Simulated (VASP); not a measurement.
# Band structure of SiC by LDA, PBE and r²SCAN

Moissanite (SiC) (space group P6₃mc, No. 186); a = 3.076 Å and c = 5.048 Å. The same cell and path were run with LDA, PBE and r²SCAN in VASP. Each set has its zero at its own valence-band top.

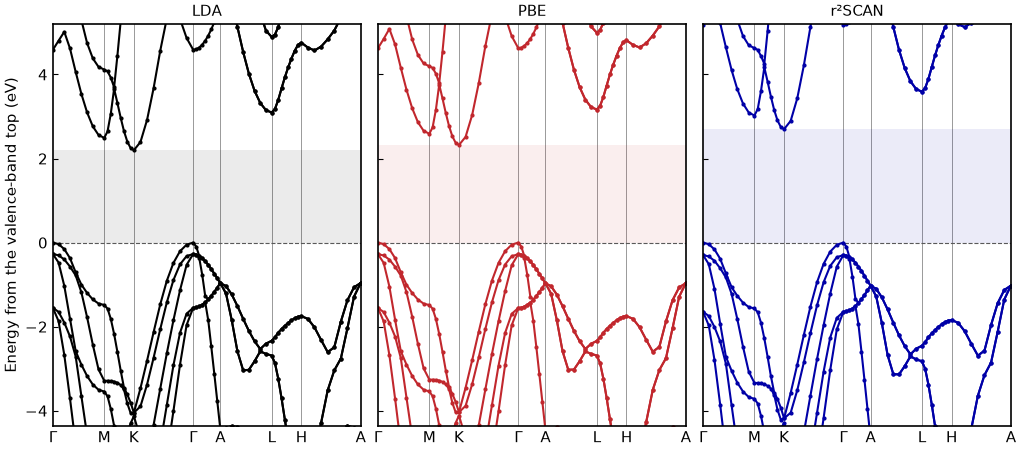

| functional | gap on the path (eV) | smallest vertical gap (eV) | valence top | conduction bottom |
| --- | --- | --- | --- | --- |
| LDA | 2.20 | 3.98 | Γ | K |
| PBE | 2.32 | 4.08 | Γ | K |
| r²SCAN | 2.70 | 4.59 | Γ | K |

r²SCAN gives the widest gap on this path, 2.70 eV, and LDA the narrowest, 2.20 eV: 0.50 eV apart. Both band edges stay at the same points.

Unless a measurement is named, the values are calculated.

Measured cost of the runs behind these results (VASP, SCF and bands, SiC, 4 atoms, k-mesh 8×8×4, cutoff 460 eV), all on 8 MPI ranks of AMD EPYC 7R43 (Zen 3), shared host:

| level | wall time |
| --- | --- |
| LDA | 29 s |
| PBE | 27 s |
| r2SCAN | 91 s |
